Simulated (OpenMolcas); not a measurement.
**Run report: Tc⁵⁺, multiconfigurational calculation**

- system: Tc⁵⁺.
- method: state-averaged XMS-CASPT2, IPEA shift 0.2, active space 2 electrons in the shell 4d, basis ANO-RCC-VDZ, DKH3 scalar Hamiltonian, spin-orbit coupling by RASSI with atomic mean-field integrals (OpenMolcas)

Log (extracts):
```
--- CASPT2 ---
Orbital specifications:
      -----------------------

      Symmetry species                           1   2
                                                ag  au
      Frozen orbitals                            9   9
      Inactive orbitals                          0   0
      Active orbitals                            5   0
      Secondary orbitals                         7   6
      Deleted orbitals                           0   0
      Number of basis functions                 21  15
Type of calculation                        XMS-CASPT2
      Fock operator                              state-average
      IPEA shift                                 0.20
      Real shift                                 0.00
      Imaginary shift                            0.00
      The input orbitals will be transformed to quasi-canonical
      The input states will be rotated to diagonalize the Fock operator
Reference energy:       -4277.7425105232
      E2 (Non-variational):      -0.0003079065
      E2 (Variational):          -0.0003079065
      Total energy:           -4277.7428184297
      Residual norm:              0.0000000031
      Reference weight:           0.99987
      Contributions to the CASPT2 correlation energy
      Active & Virtual Only:         -0.0003079065
      One Inactive Excited:           0.0000000000
      Two Inactive Excited:           0.0000000000
Reference energy:       -4277.7425105232
      E2 (Non-variational):      -0.0003181156
      E2 (Variational):          -0.0003181156
      Total energy:           -4277.7428286388
      Residual norm:              0.0000000040
      Reference weight:           0.99986
      Contributions to the CASPT2 correlation energy
      Active & Virtual Only:         -0.0003181156
      One Inactive Excited:           0.0000000000
      Two Inactive Excited:           0.0000000000
::    XMS-CASPT2 Root  1     Total energy:  -4277.74269949
::    XMS-CASPT2 Root  2     Total energy:  -4277.74269948
::    XMS-CASPT2 Root  3     Total energy:  -4277.74269947
::    XMS-CASPT2 Root  4     Total energy:  -4277.74269946
::    XMS-CASPT2 Root  5     Total energy:  -4277.74269945
::    XMS-CASPT2 Root  6     Total energy:  -4277.74269943
::    XMS-CASPT2 Root  7     Total energy:  -4277.74269941
::    XMS-CASPT2 Root  8     Total energy:  -4277.67909454
::    XMS-CASPT2 Root  9     Total energy:  -4277.67909450
::    XMS-CASPT2 Root 10     Total energy:  -4277.67909446
--- CASPT2 ---
Orbital specifications:
      -----------------------

      Symmetry species                           1   2
                                                ag  au
      Frozen orbitals                            9   9
      Inactive orbitals                          0   0
      Active orbitals                            5   0
      Secondary orbitals                         7   6
      Deleted orbitals                           0   0
      Number of basis functions                 21  15
Type of calculation                        XMS-CASPT2
      Fock operator                              state-average
      IPEA shift                                 0.20
      Real shift                                 0.00
      Imaginary shift                            0.00
      The input orbitals will be transformed to quasi-canonical
      The input states will be rotated to diagonalize the Fock operator
Reference energy:       -4277.6863624543
      E2 (Non-variational):      -0.0008110163
      E2 (Variational):          -0.0008110154
      Total energy:           -4277.6871734697
      Residual norm:              0.0000006915
      Reference weight:           0.99939
      Contributions to the CASPT2 correlation energy
      Active & Virtual Only:         -0.0008110163
      One Inactive Excited:           0.0000000000
      Two Inactive Excited:           0.0000000000
Reference energy:       -4277.6863624543
      E2 (Non-variational):      -0.0008508161
      E2 (Variational):          -0.0008508152
      Total energy:           -4277.6872132695
      Residual norm:              0.0000007149
      Reference weight:           0.99935
      Contributions to the CASPT2 correlation energy
      Active & Virtual Only:         -0.0008508161
      One Inactive Excited:           0.0000000000
      Two Inactive Excited:           0.0000000000
::    XMS-CASPT2 Root  1     Total energy:  -4277.68789884
::    XMS-CASPT2 Root  2     Total energy:  -4277.68789856
::    XMS-CASPT2 Root  3     Total energy:  -4277.68789779
::    XMS-CASPT2 Root  4     Total energy:  -4277.68789752
::    XMS-CASPT2 Root  5     Total energy:  -4277.68789718
::    XMS-CASPT2 Root  6     Total energy:  -4277.65699042
::    XMS-CASPT2 Root  7     Total energy:  -4277.65699042
::    XMS-CASPT2 Root  8     Total energy:  -4277.65699042
::    XMS-CASPT2 Root  9     Total energy:  -4277.65699042
::    XMS-CASPT2 Root 10     Total energy:  -4277.65699042
::    XMS-CASPT2 Root 11     Total energy:  -4277.65699042
::    XMS-CASPT2 Root 12     Total energy:  -4277.65699042
::    XMS-CASPT2 Root 13     Total energy:  -4277.65699041
::    XMS-CASPT2 Root 14     Total energy:  -4277.65699041
```

Spin-orbit levels, grouped by J and assigned:

| Configuration | Level | E (cm⁻¹) | LS purity (%) | Landé g |
| --- | --- | --- | --- | --- |
| 4d² | ³F₂ | 0 | 98 | 0.671 |
| 4d² | ³F₃ | 1,941 | 100 | 1.084 |
| 4d² | ³F₄ | 4,162 | 100 | 1.249 |
| 4d² | ¹D₂ | 13,900 | 77 | 1.103 |
| 4d² | ³P₀ | 15,330 | 100 | – |
| 4d² | ³P₁ | 15,900 | 100 | 1.501 |
| 4d² | ³P₂ | 17,910 | 79 | 1.393 |
| 4d² | ¹G₄ | 21,400 | 100 | 1.001 |

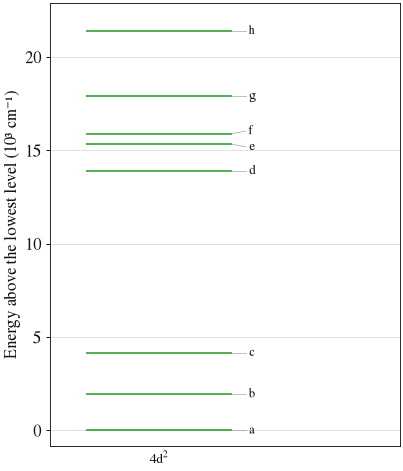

*The lowest computed levels of Tc⁵⁺ (technetium, Z = 43), 8 of them lettered.*

a: 4d² ³F₂ at 0; b: 4d² ³F₃ at 1,940 cm⁻¹; c: 4d² ³F₄ at 4,160 cm⁻¹; d: 4d² ¹D₂ at 13,900 cm⁻¹; e: 4d² ³P₀ at 15,300 cm⁻¹; f: 4d² ³P₁ at 15,900 cm⁻¹; g: 4d² ³P₂ at 17,900 cm⁻¹; h: 4d² ¹G₄ at 21,400 cm⁻¹.

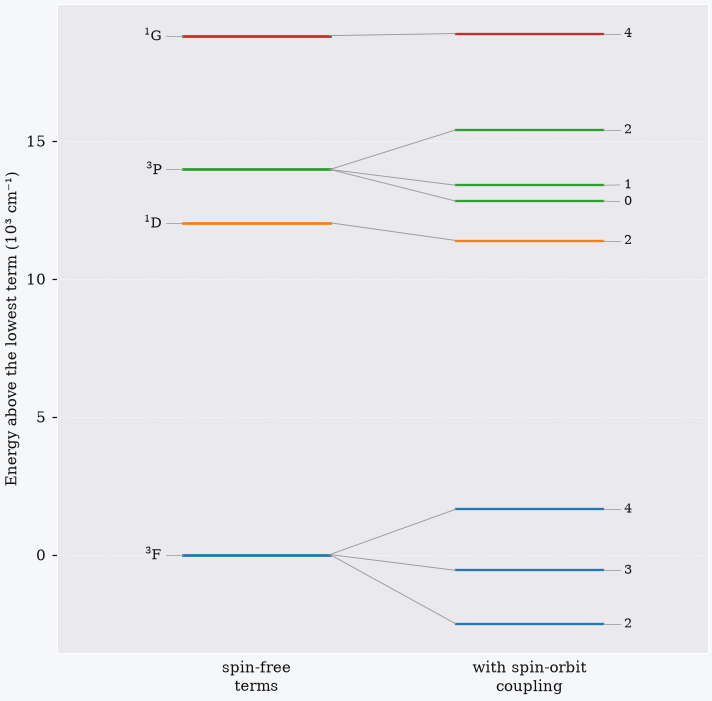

*Terms of Tc VI (Tc⁵⁺) without and with spin-orbit coupling; numbers at the right are J.*

³F (at 0) splits over 4,160 cm⁻¹ into J = 2, 3, 4 from the bottom up (normal); ¹D (at 12,000 cm⁻¹) gives the one level J = 2; ³P (at 14,000 cm⁻¹) splits over 2,590 cm⁻¹ into J = 0, 1, 2 from the bottom up (normal); ¹G (at 18,800 cm⁻¹) gives the one level J = 4. The ground level lies 2,520 cm⁻¹ below the lowest term.

Input:
```
&GATEWAY
Coord
1

Tc 0.0 0.0 0.0
Basis=ANO-RCC-VDZ
Group=XYZ
NoMove
AngMom=0.0 0.0 0.0
AMFI
&SEWARD
Relativistic=R03O02
&RASSCF
FileOrb=start.orb
Symmetry=1
Spin=3
nActEl=2 0 0
Inactive=9 9
Ras2=5 0
CIRoot=10 10 1
SDav=10
CIMx=300
Iter=120 100
PrWF=0.3
OrbListing=Nothing
MaxOrb=0
Atom
>>> COPY $Project.JobIph JOB001
&RASSCF
FileOrb=start.orb
Symmetry=1
Spin=1
nActEl=2 0 0
Inactive=9 9
Ras2=5 0
CIRoot=14 14 1
SDav=15
CIMx=300
Iter=120 100
PrWF=0.3
OrbListing=Nothing
MaxOrb=0
Atom
>>> COPY $Project.JobIph JOB002
&RASSI
NrOfJobIphs=2 10 14
1 2 3 4 5 6 7 8 9 10
1 2 3 4 5 6 7 8 9 10 11 12 13 14
IphNames
JOB001
JOB002
EJob
SpinOrbit
DIPRint=1.0
SOCoupling=1000.0
Subsets=2
MEES
Property=10
'ANGMOM' 1 'ANGMOM' 2 'ANGMOM' 3 'MLTPL  1' 1 'MLTPL  1' 2 'MLTPL  1' 3
'AMFI' 1 'AMFI' 2 'AMFI' 3 'MLTPL  2' 6
SOProperty=3
'ANGMOM' 1 'ANGMOM' 2 'ANGMOM' 3
>>> COPY JOB001 $Project.JobIph
&CASPT2
XMultistate=10 1 2 3 4 5 6 7 8 9 10
Frozen=9 9
IPEA=0.2
MaxIter=60
WThr=0.0 0.3 0.05
PrWF=0.5
NoMix
>>> COPY JOB002 $Project.JobIph
&CASPT2
XMultistate=14 1 2 3 4 5 6 7 8 9 10 11 12 13 14
Frozen=9 9
IPEA=0.2
MaxIter=60
WThr=0.0 0.3 0.05
PrWF=0.5
NoMix
```

The file start.orb holds starting orbitals from an earlier step. A driver script formed the levels outside the program, from RASSI's spin-orbit matrix and the CASPT2 energies (for multi-state variants, the effective Hamiltonian), averaged over the components of each term or state. The log and the time are those of the CASPT2 step.

Run as:
```bash
OMP_NUM_THREADS=1 MOLCAS_MEM=2252 MOLCAS_PROJECT=a pymolcas a.inp > a.log  # once for each step of the input, in one work folder
```

Key numbers:

| quantity | value |
| --- | --- |
| outcome | converged |
| lowest level | 4d² ³F₂ |
| first excited level | 4d² ³F₃, 1,941 cm⁻¹ |
| energy of the lowest spin-free term | −4277.74270 hartree |
| energy of the lowest spin-orbit level | −4277.75416 hartree |
| CASPT2 correlation energy | −0.0002 hartree |
| largest spread among components of a term | 0.4 cm⁻¹ |
| lowest reference weight | 0.999 |
| hardware | 1 CPU thread, shared host |
| wall time | 1.8 s |

Remarks:

Caveats: small basis contracted for the neutral atom, rough for a high charge; only configurations of the active space are included; spin-free states above about 47,000 cm⁻¹ are left out of the spin-orbit step.
